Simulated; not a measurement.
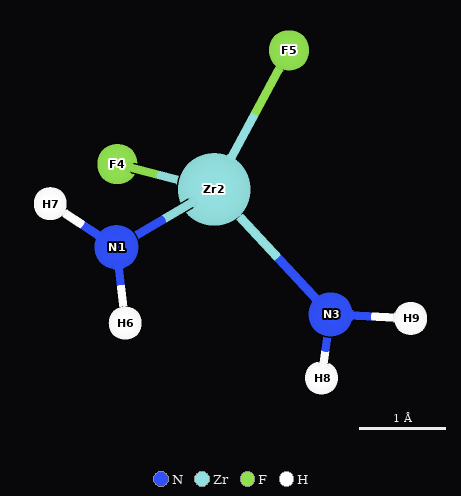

Fig. 1: The structure as given in the input (ball-and-stick view, seen at a tilt; atoms are numbered from 1 in the order of the input). Sticks mark near contacts. Bond lengths as drawn: F–Zr 1.92 Å, H–N 1.01 Å and N–Zr 2.02 to 2.03 Å.

## Molecular dynamics of ZrN$_{2}$H$_{4}$F$_{2}$ (part 1 of 2)

- system: ZrN$_{2}$H$_{4}$F$_{2}$
- method: RKS PBE-d4/def2-SVP

The geometry comes from this level: PBE0-D4/def2-TZVP. Figures and captions count atoms from 1; the log counts them from 0 in places.

**Input**
```yaml
crystal:
  periodic: [false, false, false]
  atoms:
    - {symbol: N, position_ang: [-1.407246, 0.845239, -0.416161]}
    - {symbol: Zr, position_ang: [0.457602, 0.057629, -0.549299]}
    - {symbol: N, position_ang: [0.776434, -0.931564, 1.187157]}
    - {symbol: F, position_ang: [0.513871, -1.143110, -2.042778]}
    - {symbol: F, position_ang: [1.717686, 1.486626, -0.762669]}
    - {symbol: H, position_ang: [-2.036923, 0.755706, 0.368268]}
    - {symbol: H, position_ang: [-1.858011, 1.396417, -1.134593]}
    - {symbol: H, position_ang: [0.603132, -1.915787, 1.344447]}
    - {symbol: H, position_ang: [1.233446, -0.551166, 2.005637]}
basis:
  gaussian: {orbitals: def2-SVP}
hamiltonian: {xc: {name: PBE}, dispersion: d4}
md: {timestep: 0.5 fs, n_steps: 50, ensemble: nvt_nose_hoover, temperature: 1000, initial_velocities: maxwell_boltzmann, seed: 213}
```

Launched with:
```bash
dft run in.yaml --threads 4 --pin off --events-out ev --progress --plain --max-ram 10444MiB
```

**The program's output**
```
Functional definition: PBE
  name "PBE"
  cite "Perdew, Burke & Ernzerhof, Phys. Rev. Lett. 77, 3865 (1996) doi:10.1103/PhysRevLett.77.3865"
  parent pbe
  parameter kappa = 0.804
  parameter beta = 0.06672455060314922
  exchange = pbe_x(kappa = kappa, mu = beta*pi^2/3)
  correlation = pbe_c(beta = beta)
1150 factors; their error is unknown
mean field evaluation 1: about -9731.1499 eV, gradient 1.0e2 eV
mean field evaluation 2: about -9579.6740 eV, gradient 2.5e2 eV
mean field evaluation 4: about -9750.9504 eV, gradient 1.2e1 eV
mean field evaluation 8: about -9751.3407 eV, gradient 8.4e-2 eV
mean field evaluation 16: about -9751.2947 eV, gradient 1.8e-4 eV
mean field -9751.29465619 eV, -358.3534689502 hartree, gradient 7.2e-5 eV, S^2 0.000000; 0 other end points of the search recorded, 0 dependent functions left out
the calculation of the forces begins
reference -9751.29474009 eV, -358.3534720333 hartree; 24, 24 occupied and 83, 83 virtual orbitals, 1150 factors
md step     0: t =     0.00 fs  T =  1000.0 K  F+E_penalty+E_count = -9751.46164755 eV  E_kin = 0.904820 eV  conserved = -9750.55682755 eV  (28 SCF iters)
these checks for a lower state are left out or cut short: starts, cluster_reference, orbital_swaps, neighbouring_geometries, increment
1150 factors; their error is unknown
mean field -9751.28398091 eV, -358.3530766408 hartree, gradient 2.6e-5 eV, S^2 0.000000; 0 other end points of the search recorded, 0 dependent functions left out
the calculation of the forces begins
reference -9751.28406474 eV, -358.3530797214 hartree; 24, 24 occupied and 83, 83 virtual orbitals, 1150 factors
md step     1: t =     0.50 fs  T =   988.3 K  F+E_penalty+E_count = -9751.45083354 eV  E_kin = 0.894199 eV  conserved = -9750.55663507 eV  (29 SCF iters, 5 dispersion substeps)
[... from here on the SCF iterations and repeated set-up lines of each step are left out, up to the last step ...]
md step     2: t =     1.00 fs  T =   953.4 K  F+E_penalty+E_count = -9751.41889657 eV  E_kin = 0.862700 eV  conserved = -9750.55619760 eV  (30 SCF iters, 5 dispersion substeps)
md step     3: t =     1.50 fs  T =   902.7 K  F+E_penalty+E_count = -9751.37256694 eV  E_kin = 0.816780 eV  conserved = -9750.55578999 eV  (30 SCF iters, 5 dispersion substeps)
md step     4: t =     2.00 fs  T =   843.3 K  F+E_penalty+E_count = -9751.31851959 eV  E_kin = 0.762993 eV  conserved = -9750.55553631 eV  (30 SCF iters, 5 dispersion substeps)
md step     5: t =     2.50 fs  T =   780.3 K  F+E_penalty+E_count = -9751.26135241 eV  E_kin = 0.705989 eV  conserved = -9750.55538456 eV  (30 SCF iters, 5 dispersion substeps)
md step     6: t =     3.00 fs  T =   717.2 K  F+E_penalty+E_count = -9751.20409911 eV  E_kin = 0.648910 eV  conserved = -9750.55522931 eV  (30 SCF iters, 5 dispersion substeps)
md step     7: t =     3.50 fs  T =   657.2 K  F+E_penalty+E_count = -9751.14963615 eV  E_kin = 0.594671 eV  conserved = -9750.55503012 eV  (30 SCF iters, 5 dispersion substeps)
md step     8: t =     4.00 fs  T =   604.0 K  F+E_penalty+E_count = -9751.10126995 eV  E_kin = 0.546531 eV  conserved = -9750.55483769 eV  (30 SCF iters, 5 dispersion substeps)
md step     9: t =     4.50 fs  T =   560.8 K  F+E_penalty+E_count = -9751.06205351 eV  E_kin = 0.507451 eV  conserved = -9750.55474135 eV  (30 SCF iters, 5 dispersion substeps)
md step    10: t =     5.00 fs  T =   529.3 K  F+E_penalty+E_count = -9751.03355011 eV  E_kin = 0.478946 eV  conserved = -9750.55479243 eV  (31 SCF iters, 5 dispersion substeps)
md step    11: t =     5.50 fs  T =   508.9 K  F+E_penalty+E_count = -9751.01515998 eV  E_kin = 0.460456 eV  conserved = -9750.55495014 eV  (31 SCF iters, 5 dispersion substeps)
md step    12: t =     6.00 fs  T =   497.4 K  F+E_penalty+E_count = -9751.00480976 eV  E_kin = 0.450044 eV  conserved = -9750.55507973 eV  (31 SCF iters, 5 dispersion substeps)
md step    13: t =     6.50 fs  T =   493.3 K  F+E_penalty+E_count = -9751.00096565 eV  E_kin = 0.446323 eV  conserved = -9750.55503353 eV  (31 SCF iters, 5 dispersion substeps)
md step    14: t =     7.00 fs  T =   497.7 K  F+E_penalty+E_count = -9751.00469212 eV  E_kin = 0.450370 eV  conserved = -9750.55480204 eV  (30 SCF iters, 5 dispersion substeps)
md step    15: t =     7.50 fs  T =   514.5 K  F+E_penalty+E_count = -9751.01956752 eV  E_kin = 0.465541 eV  conserved = -9750.55460870 eV  (30 SCF iters, 5 dispersion substeps)
md step    16: t =     8.00 fs  T =   546.2 K  F+E_penalty+E_count = -9751.04827135 eV  E_kin = 0.494205 eV  conserved = -9750.55476755 eV  (30 SCF iters, 5 dispersion substeps)
md step    17: t =     8.50 fs  T =   589.7 K  F+E_penalty+E_count = -9751.08809269 eV  E_kin = 0.533591 eV  conserved = -9750.55534199 eV  (30 SCF iters, 5 dispersion substeps)
md step    18: t =     9.00 fs  T =   635.6 K  F+E_penalty+E_count = -9751.13013693 eV  E_kin = 0.575136 eV  conserved = -9750.55600327 eV  (28 SCF iters, 5 dispersion substeps)
md step    19: t =     9.50 fs  T =   673.0 K  F+E_penalty+E_count = -9751.16409180 eV  E_kin = 0.608948 eV  conserved = -9750.55632945 eV  (29 SCF iters, 5 dispersion substeps)
md step    20: t =    10.00 fs  T =   695.7 K  F+E_penalty+E_count = -9751.18433754 eV  E_kin = 0.629506 eV  conserved = -9750.55621860 eV  (29 SCF iters, 5 dispersion substeps)
md step    21: t =    10.50 fs  T =   704.3 K  F+E_penalty+E_count = -9751.19160437 eV  E_kin = 0.637266 eV  conserved = -9750.55594186 eV  (29 SCF iters, 5 dispersion substeps)
md step    22: t =    11.00 fs  T =   702.1 K  F+E_penalty+E_count = -9751.18930557 eV  E_kin = 0.635311 eV  conserved = -9750.55582509 eV  (29 SCF iters, 5 dispersion substeps)
md step    23: t =    11.50 fs  T =   690.8 K  F+E_penalty+E_count = -9751.17892640 eV  E_kin = 0.625052 eV  conserved = -9750.55593985 eV  (29 SCF iters, 5 dispersion substeps)
md step    24: t =    12.00 fs  T =   668.7 K  F+E_penalty+E_count = -9751.15887457 eV  E_kin = 0.605080 eV  conserved = -9750.55609782 eV  (30 SCF iters, 5 dispersion substeps)
md step    25: t =    12.50 fs  T =   633.8 K  F+E_penalty+E_count = -9751.12703158 eV  E_kin = 0.573497 eV  conserved = -9750.55607624 eV  (30 SCF iters, 5 dispersion substeps)
md step    26: t =    13.00 fs  T =   586.7 K  F+E_penalty+E_count = -9751.08391737 eV  E_kin = 0.530886 eV  conserved = -9750.55580693 eV  (30 SCF iters, 5 dispersion substeps)
md step    27: t =    13.50 fs  T =   532.0 K  F+E_penalty+E_count = -9751.03371566 eV  E_kin = 0.481323 eV  conserved = -9750.55539247 eV  (30 SCF iters, 5 dispersion substeps)
md step    28: t =    14.00 fs  T =   476.3 K  F+E_penalty+E_count = -9750.98280402 eV  E_kin = 0.431010 eV  conserved = -9750.55500712 eV  (30 SCF iters, 5 dispersion substeps)
md step    29: t =    14.50 fs  T =   426.4 K  F+E_penalty+E_count = -9750.93716950 eV  E_kin = 0.385795 eV  conserved = -9750.55478942 eV  (30 SCF iters, 5 dispersion substeps)
md step    30: t =    15.00 fs  T =   385.9 K  F+E_penalty+E_count = -9750.90031186 eV  E_kin = 0.349137 eV  conserved = -9750.55478183 eV  (30 SCF iters, 5 dispersion substeps)
md step    31: t =    15.50 fs  T =   355.3 K  F+E_penalty+E_count = -9750.87260155 eV  E_kin = 0.321475 eV  conserved = -9750.55491884 eV  (30 SCF iters, 5 dispersion substeps)
md step    32: t =    16.00 fs  T =   332.9 K  F+E_penalty+E_count = -9750.85227797 eV  E_kin = 0.301190 eV  conserved = -9750.55506296 eV  (31 SCF iters, 5 dispersion substeps)
md step    33: t =    16.50 fs  T =   316.7 K  F+E_penalty+E_count = -9750.83749244 eV  E_kin = 0.286556 eV  conserved = -9750.55509334 eV  (30 SCF iters, 5 dispersion substeps)
md step    34: t =    17.00 fs  T =   306.6 K  F+E_penalty+E_count = -9750.82806015 eV  E_kin = 0.277397 eV  conserved = -9750.55500557 eV  (30 SCF iters, 5 dispersion substeps)
md step    35: t =    17.50 fs  T =   304.0 K  F+E_penalty+E_count = -9750.82548208 eV  E_kin = 0.275086 eV  conserved = -9750.55492880 eV  (31 SCF iters, 5 dispersion substeps)
md step    36: t =    18.00 fs  T =   310.4 K  F+E_penalty+E_count = -9750.83109914 eV  E_kin = 0.280848 eV  conserved = -9750.55498543 eV  (31 SCF iters, 5 dispersion substeps)
md step    37: t =    18.50 fs  T =   325.2 K  F+E_penalty+E_count = -9750.84440528 eV  E_kin = 0.294240 eV  conserved = -9750.55511875 eV  (30 SCF iters, 5 dispersion substeps)
md step    38: t =    19.00 fs  T =   346.9 K  F+E_penalty+E_count = -9750.86382503 eV  E_kin = 0.313877 eV  conserved = -9750.55514361 eV  (31 SCF iters, 5 dispersion substeps)
md step    39: t =    19.50 fs  T =   375.3 K  F+E_penalty+E_count = -9750.88916652 eV  E_kin = 0.339620 eV  conserved = -9750.55501323 eV  (31 SCF iters, 5 dispersion substeps)
md step    40: t =    20.00 fs  T =   412.2 K  F+E_penalty+E_count = -9750.92211148 eV  E_kin = 0.372936 eV  conserved = -9750.55494882 eV  (31 SCF iters, 5 dispersion substeps)
md step    41: t =    20.50 fs  T =   457.5 K  F+E_penalty+E_count = -9750.96307999 eV  E_kin = 0.413994 eV  conserved = -9750.55520956 eV  (31 SCF iters, 5 dispersion substeps)
md step    42: t =    21.00 fs  T =   506.6 K  F+E_penalty+E_count = -9751.00767054 eV  E_kin = 0.458418 eV  conserved = -9750.55577676 eV  (31 SCF iters, 5 dispersion substeps)
md step    43: t =    21.50 fs  T =   550.0 K  F+E_penalty+E_count = -9751.04703068 eV  E_kin = 0.497664 eV  conserved = -9750.55634255 eV  (30 SCF iters, 5 dispersion substeps)
md step    44: t =    22.00 fs  T =   578.3 K  F+E_penalty+E_count = -9751.07234953 eV  E_kin = 0.523233 eV  conserved = -9750.55658754 eV  (30 SCF iters, 5 dispersion substeps)
md step    45: t =    22.50 fs  T =   587.1 K  F+E_penalty+E_count = -9751.07961253 eV  E_kin = 0.531192 eV  conserved = -9750.55641356 eV  (30 SCF iters, 5 dispersion substeps)
md step    46: t =    23.00 fs  T =   578.9 K  F+E_penalty+E_count = -9751.07118695 eV  E_kin = 0.523759 eV  conserved = -9750.55595470 eV  (30 SCF iters, 5 dispersion substeps)
md step    47: t =    23.50 fs  T =   560.9 K  F+E_penalty+E_count = -9751.05392215 eV  E_kin = 0.507537 eV  conserved = -9750.55544557 eV  (30 SCF iters, 5 dispersion substeps)
md step    48: t =    24.00 fs  T =   541.7 K  F+E_penalty+E_count = -9751.03561206 eV  E_kin = 0.490109 eV  conserved = -9750.55509103 eV  (31 SCF iters, 5 dispersion substeps)
md step    49: t =    24.50 fs  T =   527.1 K  F+E_penalty+E_count = -9751.02180364 eV  E_kin = 0.476917 eV  conserved = -9750.55499727 eV  (30 SCF iters, 5 dispersion substeps)
these checks for a lower state are left out or cut short: starts, cluster_reference, orbital_swaps, neighbouring_geometries, increment
1150 factors; their error is unknown
mean field -9750.85361042 eV, -358.3372608169 hartree, gradient 1.4e-5 eV, S^2 0.000000; 0 other end points of the search recorded, 0 dependent functions left out
the calculation of the forces begins
reference -9750.85369400 eV, -358.3372638885 hartree; 24, 24 occupied and 83, 83 virtual orbitals, 1150 factors
1150 factors; their error is unknown
mean field evaluation 416: about -9750.6705 eV, gradient 1.1e1 eV
mean field -9750.85361042 eV, -358.3372608169 hartree, gradient 1.6e-5 eV, S^2 0.000000; 1 other end points of the search recorded, 0 dependent functions left out
the calculation of the forces begins
reference -9750.85369400 eV, -358.3372638885 hartree; 24, 24 occupied and 83, 83 virtual orbitals, 1150 factors
md step    50: t =    25.00 fs  T =   519.0 K  F+E_penalty+E_count = -9751.01410150 eV  E_kin = 0.469585 eV  conserved = -9750.55515095 eV  (30 SCF iters, 5 dispersion substeps)
```

Run time: the run behind this (9 atoms in its input) needed 52 s of wall time on 4 threads of Arm Neoverse V2. The host was shared with other jobs. The program was a development build.
